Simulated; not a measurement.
# Which axis? Three views of CaIrSi₃

CaIrSi₃, tetragonal, space group I4mm (No. 107), with a = 4.247 Å and c = 9.948 Å. The picture shows the structure after relaxing cell and atoms with RPBE.

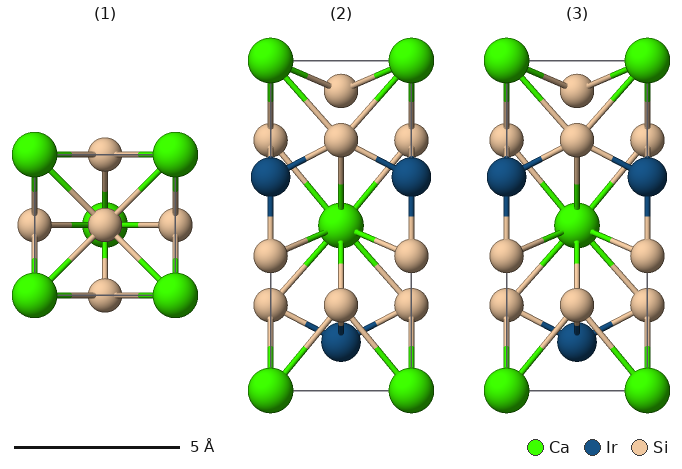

**Which panel looks down c?** Panel (1). Down c the outline of a tetragonal cell is a square, 4.25 Å on a side. The other two show rectangles of 4.25 by 9.95 Å.

Atoms that lie behind one another merge in such a view: the 27 balls drawn show at 17 places down a, 17 places down b and 9 places down c.

Cost of the run (cell relaxation, RPBE, CaSi3Ir, 5 atoms, k-mesh 10×10×10, cutoff 420 eV): 43 s of wall time on 4 threads of Arm Neoverse V1, shared host.
